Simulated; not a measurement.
# BaTiO₃: reflectivity and absorption

BaTiO₃ in the tetragonal space group P4mm, with a = 3.956 Å and c = 4.044 Å. The run used PBEsol, for independent particles, on a mesh of 8 × 8 × 8 k-points with the bands interpolated in between, with Gaussian lines of 0.17 eV full width. The curves follow from the dielectric function for the field along the optic axis.

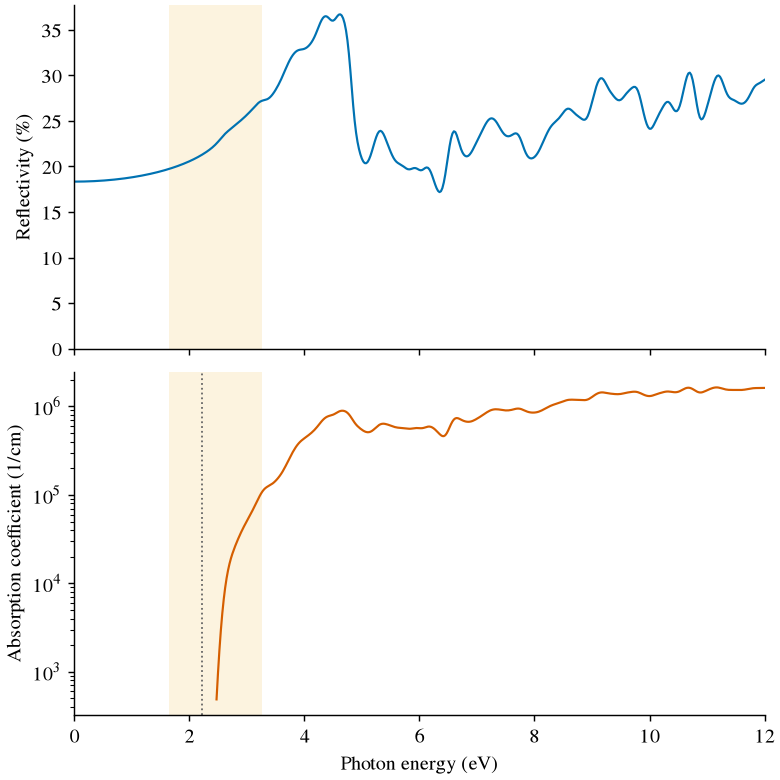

At normal incidence a surface in air reflects 18.8 % of light of 1.0 eV. The dotted line marks the smallest vertical gap, 2.22 eV. The absorption curve is drawn from 2.5 eV on, since nearer the gap the width of the lines shapes it. At 3.5 eV the coefficient is 140000 per cm, so the intensity falls to 1/e within 69.5 nm. Visible light is shaded.

Excitons are missing, so measured absorption is stronger near its onset. Local fields are left out too. The smallest gap of all, 1.85 eV, is indirect; the weak absorption that sets in there needs phonons and is missing here. PBEsol as a rule gives too small gaps, so direct absorption probably starts at a higher energy in the real crystal.

Unless a measurement is named, the values are calculated.

The run (SCF, optical response and bands, PBEsol, BaTiO3, 5 atoms, k-mesh 6×6×6, cutoff 420 eV, dense mesh 8×8×8) took 36 s on 4 threads of Intel Xeon at 2.70GHz, shared host.
